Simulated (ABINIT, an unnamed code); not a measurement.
**How the form of the self-energy moves the gap of SnS2 (P-3m1)**

How much does the gap of SnS2 (P-3m1) depend on the approximation to the self-energy?

Method: PBE and many-body steps on it, plane waves, in ABINIT 10.8.3.

### Step 1. The structure

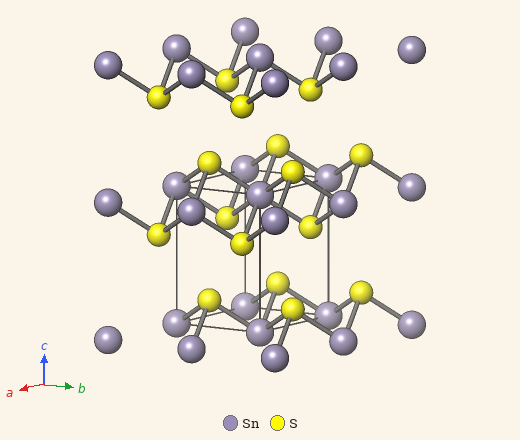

Start, viewed from a free direction; tin purple, sulfur yellow. 2×2×2 cells are drawn. Bonds to atoms that aren't drawn are left out. Some periodic images of atoms are drawn too.

 The runs that relaxed it are not among those shown.

### Step 2. Empty states on the mesh, 3×3×2 mesh, 460 bands

This step: ABINIT 10.8.3; DFT, PBE, plane waves, norm-conserving pseudopotentials.

The sums over transitions need many empty states on a uniform mesh; this step solves for them.

The input, run.abi:

```
acell 3*1.0 Angstrom
rprim 
  3.645599877581 0.000000028408 0.000000000000
  -1.822799963392 3.157182091815 0.000000000000
  0.000000000000 0.000000000000 5.893400000000
ntypat 2
znucl 50 16
natom 3
typat 1 2 2
xred 
  -0.000000000000 0.000000000000 0.000000000000
  0.333333333333 0.666666666667 0.252241545298
  0.666666666667 0.333333333333 0.747758454702
pp_dirpath "pseudos"
pseudos "Sn.upf, S.upf"
ecut 38
ngkpt 3 3 2
nshiftk 1
shiftk 0 0 0
kptopt 1
chksymbreak 0
irdden 1
istwfk *1
nband 460
prtvol 0
optdriver 6
gwr_task "HDIAGO"
paral_kgb 0
occopt 1
indata_prefix "in"
outdata_prefix "out"
tmpdata_prefix "tmp"
```

Command:

```sh
OMP_NUM_THREADS=1 mpirun -n 8 abinit run.abi > log
```

The program printed:

```text
.Version 10.8.3 of ABINIT. v10.8.2 released Aug 2026.

 Symmetries : space group P-3 m 1 (#164); Bravais hP (primitive hexag.)
[... echo of the input left out ...]
== DATASET  1 ==================================================================
-   mpi_nproc: 8, omp_nthreads: 1 (-1 if OMP is not activated)

--- !DatasetInfo
iteration_state: {dtset: 1, }
dimensions: {natom: 3, nkpt: 6, mband: 460, nsppol: 1, nspinor: 1, nspden: 1, mpw: 5179, }
cutoff_energies: {ecut:  38.0, pawecutdg:  -1.0, }
[...]
Indirect band gap semiconductor
 Fundamental gap:     1.876 (eV)
   VBM:     4.746 (eV) at k: [ 0.0000E+00,  0.0000E+00,  0.0000E+00]
   CBM:     6.622 (eV) at k: [ 3.3333E-01,  0.0000E+00,  5.0000E-01]
 Direct gap:         1.925 (eV) at k: [ 0.0000E+00,  0.0000E+00,  0.0000E+00]

== END DATASET(S) ==============================================================
================================================================================

 -outvars: echo values of variables after computation  --------
           etotal      0.0000000000E+00
            nband         460
             nkpt           6
          spgroup         164
 [... the other variables as echoed above ...]

 Calculation completed.
```

Run time: 94 s. Hardware: 8 MPI ranks of Intel Xeon 6975P-C (Granite Rapids), shared host; peak memory 11 GiB.

Numbers from this step:

* gap: 1.876 eV
* k of the valence top: 0, 0, 0
* k of the conduction bottom: 0.3333, 0, 0.5
* least direct gap: 1.925 eV
* k points computed: 6
* lowest point of the top converged band, above the valence top: 187.8939 eV

On this mesh the gap is 1.876 eV.

The density comes from a self-consistent run that is not shown.

### Step 3. Screening, 3×3×2 mesh, 194 bands, screening to 176.9 eV

The RPA dielectric matrix is built and inverted for each q.

This step: RPA screening on PBE, plane waves, norm-conserving pseudopotentials.

run.abi: that of step 2 with these lines changed.

```diff
@@ -21,10 +21,11 @@
 chksymbreak 0
-irdden 1
 istwfk *1
-nband 460
-prtvol 0
-optdriver 6
-gwr_task "HDIAGO"
-paral_kgb 0
 occopt 1
+irdwfk 1
+optdriver 3
+nband 194
+ecuteps 6.5
+inclvkb 2
+awtr 1
+symchi 1
 indata_prefix "in"
```

The program printed:

```text
.Version 10.8.3 of ABINIT. v10.8.2 released Aug 2026.

 Symmetries : space group P-3 m 1 (#164); Bravais hP (primitive hexag.)
[... echo of the input left out ...]
== DATASET  1 ==================================================================
-   mpi_nproc: 8, omp_nthreads: 1 (-1 if OMP is not activated)

--- !DatasetInfo
iteration_state: {dtset: 1, }
dimensions: {natom: 3, nkpt: 6, mband: 194, nsppol: 1, nspinor: 1, nspden: 1, mpw: 5179, }
cutoff_energies: {ecut:  38.0, pawecutdg:  -1.0, }
electrons: {nelect:   3.40000000E+01, charge:   0.00000000E+00, occopt:   1.00000000E+00, tsmear:   1.00000000E-02, }

 SCREENING: Calculation of the susceptibility and dielectric matrices

 Based on a program developped by R.W. Godby, V. Olevano, G. Onida, and L. Reining.
 Incorporated in ABINIT by V. Olevano, G.-M. Rignanese, and M. Torrent.
.Using double precision arithmetic ; gwpc =  8

[... cell and pseudopotentials left out ...]
--------------------------------------------------------------------------------

 ==== K-mesh for the wavefunctions ====
 Number of points in the irreducible wedge :     6
[... list of points left out ...]
 Together with 12 symmetry operations and time-reversal symmetry
 yields    18 points in the full Brillouin Zone.

 ==== Q-mesh for the screening function ====
 Number of points in the irreducible wedge :     6
[... list of points left out ...]
 Together with 12 symmetry operations and time-reversal symmetry
 yields    18 points in the full Brillouin Zone.

 setmesh: FFT mesh size selected  =    24x   24x   45
          total number of points  =        25920

 vcoul_init : cutoff-mode = AUXILIARY_FUNCTION
 q-points for optical limit:   1
     1)      0.000010    0.000020    0.000030

- screening: taking advantage of time-reversal symmetry
- Maximum band index for partially occupied states nbvw = 17
- Remaining bands to be divided among processors   nbcw = 177
- Number of bands treated by each node ~22

 Number of electrons calculated from density =   34.0000; Expected =   34.0000
 average of density, n =  0.074276
 r_s =    1.4758
 omega_plasma =   26.2893 [eV]

 calculating chi0 at frequencies [eV] :
  1    0.000000E+00    0.000000E+00
  2    0.000000E+00    2.628933E+01

--------------------------------------------------------------------------------
  q-point number  1        q = ( 0.000000, 0.000000, 0.000000) [r.l.u.]
--------------------------------------------------------------------------------
[... chi0 elements left out ...]
 For q-point:  0.000010 0.000020 0.000030
  dielectric constant =  11.3893
  dielectric constant without local fields =  13.2616

  Average fulfillment of the sum rule on Im[epsilon] for q-point    1 :     75.04  [%]
[... wings left out ...]
  q-point number  2        q = ( 0.333333, 0.000000, 0.000000) [r.l.u.]
--------------------------------------------------------------------------------
[... chi0 elements left out ...]
  Average fulfillment of the sum rule on Im[epsilon] for q-point    2 :     78.69  [%]

 [... 4 further q-points ...]
```

Elapsed: 29 s, on 8 MPI ranks; peak memory 1.6 GiB; 3.8 min of CPU time.

Numbers from this step:

```yaml
eps_infinity_with_local_fields_on_this_mesh_along_the_program_s_q_direction: 11.39
the_same_without_local_fields: 13.26
plasma_frequency: 26.29 eV
plane_waves_in_the_screening_matrix: 373
```

Local fields lower ε∞ by 14 %. On a Γ-centred mesh this coarse the value itself is usually too large, while a short band sum pulls it down.

### Step 4. G0W0, Godby-Needs plasmon pole

The self-energy is evaluated for the states that the input lists, and the levels follow from it, in one-shot runs by the linearised quasiparticle equation.

This step: G0W0 on PBE, plane waves, norm-conserving pseudopotentials.

run.abi: that of step 3 with these lines changed.

```diff
@@ -24,8 +24,17 @@
 irdwfk 1
-optdriver 3
+optdriver 4
 nband 194
+gwcalctyp 0
+ecutsigx 38
+symsigma 1
+nkptgw 2
+kptgw 
+  0.0000000000 0.0000000000 0.0000000000
+  0.3333333333 0.0000000000 0.5000000000
+bdgw 
+  15 19
+  16 19
 ecuteps 6.5
-inclvkb 2
-awtr 1
-symchi 1
+irdscr 1
+ppmodel 1
 indata_prefix "in"
```

The program printed:

```text
.Version 10.8.3 of ABINIT. v10.8.2 released Aug 2026.

 Symmetries : space group P-3 m 1 (#164); Bravais hP (primitive hexag.)
[... echo of the input left out ...]
== DATASET  1 ==================================================================
-   mpi_nproc: 8, omp_nthreads: 1 (-1 if OMP is not activated)

--- !DatasetInfo
iteration_state: {dtset: 1, }
dimensions: {natom: 3, nkpt: 6, mband: 194, nsppol: 1, nspinor: 1, nspden: 1, mpw: 5179, }
cutoff_energies: {ecut:  38.0, pawecutdg:  -1.0, }
electrons: {nelect:   3.40000000E+01, charge:   0.00000000E+00, occopt:   1.00000000E+00, tsmear:   1.00000000E-02, }

 SIGMA: Calculation of the GW corrections

 Based on a program developped by R.W. Godby, V. Olevano, G. Onida, and L. Reining.
 Incorporated in ABINIT by V. Olevano, G.-M. Rignanese, and M. Torrent.
.Using double precision arithmetic ; gwpc =  8

[... cell and pseudopotentials left out ...]
--------------------------------------------------------------------------------

 ==== K-mesh for the wavefunctions ====
 Number of points in the irreducible wedge :     6
[... list of points left out ...]
 Together with 12 symmetry operations and time-reversal symmetry
 yields    18 points in the full Brillouin Zone.

 ==== Q-mesh for screening function ====
 Number of points in the irreducible wedge :     6
[... list of points left out ...]
 Together with 12 symmetry operations and time-reversal symmetry
 yields    18 points in the full Brillouin Zone.

 vcoul_init : cutoff-mode = AUXILIARY_FUNCTION
 q-points for optical limit:   1
     1)      0.000010    0.000020    0.000030
 setmesh: FFT mesh size selected  =    36x   36x   64
          total number of points  =        82944

 Number of electrons calculated from density =   34.0000; Expected =   34.0000
 average of density, n =  0.074276
 r_s =    1.4758
 omega_plasma =   26.2893 [eV]

 === KS Band Gaps ===
  >>>> For spin  1
   Minimum direct gap =   1.9251 [eV], located at k-point      :   0.0000  0.0000  0.0000
   Fundamental gap    =   1.8758 [eV], Top of valence bands at :   0.0000  0.0000  0.0000
                                       Bottom of conduction at :   0.3333  0.0000  0.5000
 SIGMA fundamental parameters:
 PLASMON POLE MODEL  1
 number of plane-waves for SigmaX                 5179
 number of plane-waves for SigmaC and W            373
 number of plane-waves for wavefunctions          5179
 number of bands                                   194
 number of independent spin polarizations            1
 number of spinorial components                      1
 number of k-points in IBZ                           6
 number of q-points in IBZ                           6
 number of symmetry operations                      12
 number of k-points in BZ                           18
 number of q-points in BZ                           18
 number of frequencies for dSigma/dE                 9
 frequency step for dSigma/dE [eV]                0.25
 number of omega for Sigma on real axis              0
 max omega for Sigma on real axis  [eV]           0.00
 zcut for avoiding poles [eV]                     0.10

 EPSILON^-1 parameters (SCR file):
 dimension of the eps^-1 matrix on file            373
 dimension of the eps^-1 matrix used               373
 number of plane-waves for wavefunctions          5179
 number of bands                                   194
 number of q-points in IBZ                           6
 number of frequencies                               2
 number of real frequencies                          1
 number of imag frequencies                          1

 matrix elements of self-energy operator (all in [eV])

 Perturbative Calculation

--- !SelfEnergy_ee
iteration_state: {dtset: 1, }
kpoint     : [   0.000,    0.000,    0.000, ]
spin       : 1
KS_gap     :    1.925
QP_gap     :    2.834
Delta_QP_KS:    0.909
data: !SigmaeeData |
     Band     E0 <VxcDFT>   SigX SigC(E0)      Z dSigC/dE  Sig(E)    E-E0       E
       15   4.422 -13.639 -16.287   1.964   0.768  -0.302 -14.164  -0.525   3.897
       16   4.422 -13.639 -16.287   1.964   0.768  -0.302 -14.164  -0.525   3.897
       17   4.746 -13.501 -16.067   1.847   0.771  -0.298 -14.056  -0.555   4.192
       18   6.671 -13.073  -8.875  -3.752   0.795  -0.257 -12.718   0.355   7.026
       19   8.465 -10.906  -6.206  -4.339   0.807  -0.240 -10.614   0.291   8.756

--- !SelfEnergy_ee
iteration_state: {dtset: 1, }
kpoint     : [   0.333,    0.000,    0.500, ]
spin       : 1
KS_gap     :    2.378
QP_gap     :    3.262
Delta_QP_KS:    0.884
data: !SigmaeeData |
     Band     E0 <VxcDFT>   SigX SigC(E0)      Z dSigC/dE  Sig(E)    E-E0       E
       16   3.697 -12.715 -15.587   2.083   0.772  -0.296 -13.323  -0.608   3.089
       17   4.244 -13.340 -16.039   1.982   0.768  -0.303 -13.890  -0.550   3.694
       18   6.622 -12.867  -8.977  -3.470   0.793  -0.260 -12.533   0.334   6.956
       19   9.731 -11.008  -6.283  -4.390   0.801  -0.248 -10.740   0.269  10.000

== END DATASET(S) ==============================================================
================================================================================

 -outvars: echo values of variables after computation  --------
           etotal      0.0000000000E+00
            nband         194
             nkpt           6
          spgroup         164
 [... the other variables as echoed above ...]

 Calculation completed.
```

Run time: 13 s. Hardware: 8 MPI ranks; peak memory 1.6 GiB; 1.7 min of CPU time.

Numbers from this step:

```yaml
g0w0_gap_on_the_points_computed: 2.764 eV
starting_gap_on_the_mesh: 1.876 eV
k_of_the_valence_top: 0, 0, 0
k_of_the_conduction_bottom: 0.3333, 0, 0.5
z_at_the_valence_top: 0.771
z_at_the_conduction_bottom: 0.793
least_direct_g0w0_gap_on_the_computed_points: 2.834 eV
```

The gap on the mesh goes from 1.88 eV to 2.76 eV, a correction of +0.89 eV.

### Step 5. G0W0, Engel-Farid plasmon pole

run.abi: that of step 4 with these lines changed.

```diff
@@ -38,3 +38,3 @@
 irdscr 1
-ppmodel 1
+ppmodel 4
 indata_prefix "in"
```

The program printed:

```text
.Version 10.8.3 of ABINIT. v10.8.2 released Aug 2026.

 Symmetries : space group P-3 m 1 (#164); Bravais hP (primitive hexag.)
[... echo of the input left out ...]
== DATASET  1 ==================================================================
-   mpi_nproc: 8, omp_nthreads: 1 (-1 if OMP is not activated)

--- !DatasetInfo
iteration_state: {dtset: 1, }
dimensions: {natom: 3, nkpt: 6, mband: 194, nsppol: 1, nspinor: 1, nspden: 1, mpw: 5179, }
cutoff_energies: {ecut:  38.0, pawecutdg:  -1.0, }
electrons: {nelect:   3.40000000E+01, charge:   0.00000000E+00, occopt:   1.00000000E+00, tsmear:   1.00000000E-02, }

 SIGMA: Calculation of the GW corrections

 Based on a program developped by R.W. Godby, V. Olevano, G. Onida, and L. Reining.
 Incorporated in ABINIT by V. Olevano, G.-M. Rignanese, and M. Torrent.
.Using double precision arithmetic ; gwpc =  8

[... cell and pseudopotentials left out ...]
--------------------------------------------------------------------------------

 ==== K-mesh for the wavefunctions ====
 Number of points in the irreducible wedge :     6
[... list of points left out ...]
 Together with 12 symmetry operations and time-reversal symmetry
 yields    18 points in the full Brillouin Zone.

 ==== Q-mesh for screening function ====
 Number of points in the irreducible wedge :     6
[... list of points left out ...]
 Together with 12 symmetry operations and time-reversal symmetry
 yields    18 points in the full Brillouin Zone.

 vcoul_init : cutoff-mode = AUXILIARY_FUNCTION
 q-points for optical limit:   1
     1)      0.000010    0.000020    0.000030
 setmesh: FFT mesh size selected  =    36x   36x   64
          total number of points  =        82944

 Number of electrons calculated from density =   34.0000; Expected =   34.0000
[...]
number of omega for Sigma on real axis              0
 max omega for Sigma on real axis  [eV]           0.00
 zcut for avoiding poles [eV]                     0.10

 EPSILON^-1 parameters (SCR file):
 dimension of the eps^-1 matrix on file            373
 dimension of the eps^-1 matrix used               373
 number of plane-waves for wavefunctions          5179
 number of bands                                   194
 number of q-points in IBZ                           6
 number of frequencies                               2
 number of real frequencies                          1
 number of imag frequencies                          1

 matrix elements of self-energy operator (all in [eV])

 Perturbative Calculation

--- !SelfEnergy_ee
iteration_state: {dtset: 1, }
kpoint     : [   0.000,    0.000,    0.000, ]
spin       : 1
KS_gap     :    1.925
QP_gap     :    2.798
Delta_QP_KS:    0.873
data: !SigmaeeData |
     Band     E0 <VxcDFT>   SigX SigC(E0)      Z dSigC/dE  Sig(E)    E-E0       E
       15   4.422 -13.639 -16.287   1.702   0.774  -0.292 -14.371  -0.732   3.691
       16   4.422 -13.639 -16.287   1.702   0.774  -0.292 -14.371  -0.732   3.691
       17   4.746 -13.501 -16.067   1.578   0.773  -0.294 -14.265  -0.764   3.982
[...]
--- !SelfEnergy_ee
iteration_state: {dtset: 1, }
kpoint     : [   0.333,    0.000,    0.500, ]
spin       : 1
KS_gap     :    2.378
QP_gap     :    3.260
Delta_QP_KS:    0.882
data: !SigmaeeData |
     Band     E0 <VxcDFT>   SigX SigC(E0)      Z dSigC/dE  Sig(E)    E-E0       E
[...]
18   6.622 -12.867  -8.977  -3.733   0.798  -0.253 -12.741   0.126   6.748
       19   9.731 -11.008  -6.283  -4.596   0.808  -0.238 -10.904   0.104   9.835

== END DATASET(S) ==============================================================
================================================================================

 -outvars: echo values of variables after computation  --------
           etotal      0.0000000000E+00
            nband         194
             nkpt           6
          spgroup         164
 [... the other variables as echoed above ...]

 Calculation completed.
```

Run time: 12 s. Hardware: 8 MPI ranks; peak memory 1.5 GiB.

This step gave:

```
G0W0 gap on the points computed              : 2.766 eV
starting gap on the mesh                     : 1.876 eV
k of the valence top                         : 0, 0, 0
k of the conduction bottom                   : 0.3333, 0, 0.5
Z at the valence top                         : 0.773
Z at the conduction bottom                   : 0.798
least direct G0W0 gap on the computed points : 2.798 eV
```

Against G0W0 in ABINIT (3×3×2 mesh, 194 bands, screening to 176.9 eV, Godby-Needs plasmon pole), the gap moves by +0.002 eV.

[end of part 1 of 2]

[Paths, hosts, dates, memory and timing lines, banners, echoed tables and standing remarks are left out of the program output.]

[Logs are printed without paths, hosts, clocks, repeated set-up lines and the standing remarks that a program may print on its own settings, such as how far it seeks lower states.]

[Runs of the session that timed out or met a known fault of the program may be left out.]

[Hosts, paths, dates, database ids (printed as entryN), source tags and the programs' standing remarks are cut or masked in the printed files.]

[G0W0 gaps are taken among the corrected bands and points alone; a level outside them can change the order at an edge.]

[Where the unnamed code stands beside ABINIT at settings called matched, ABINIT's density can come from a denser mesh and the files from another edition; pairs whose starting gaps differed by over 0.03 eV were left out, so agreement reads better than it is.]
